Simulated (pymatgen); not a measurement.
# Sc₂FeS₄ with part of its Sc replaced by In

Sc₂FeS₄, cubic, space group Fd3̄m (No. 227), with a = 10.525 Å. Kinematic patterns for X-rays of 0.7293 Å, with 20 %, 40 % and 50 % of the Sc atoms replaced at random by In. Each pattern is scaled to its strongest line.

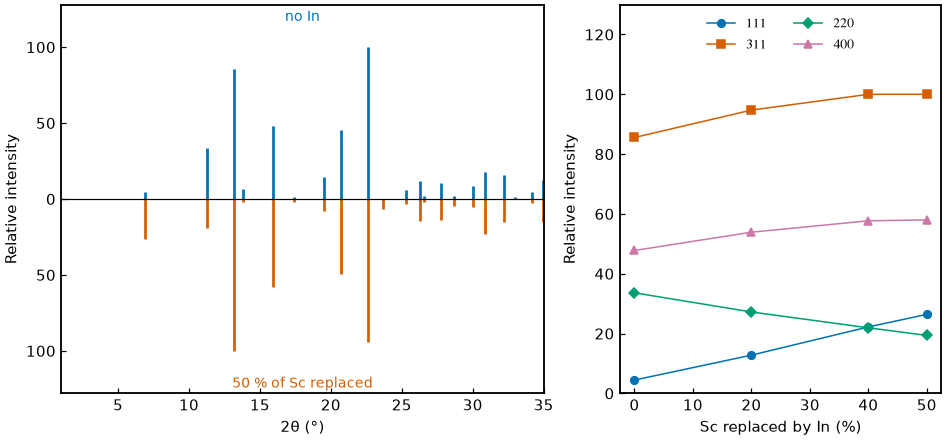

(111) at 6.88° changes most, from 4 % of the strongest line to 26 %. In has 49 electrons, Sc 21, so the site scatters X-rays more strongly, and lines in which it adds to or cancels the other atoms grow or fade. The cell was kept fixed, so the lines stay where they are; in a real solid solution the lattice constants would change too and shift them.

Values given without a source come from calculations.

Wall times of the underlying runs (pymatgen, X-ray powder pattern, Sc2FeS4): 4 runs, 1.8 to 2.1 s each, on 1 thread of Arm Neoverse V1, shared host.
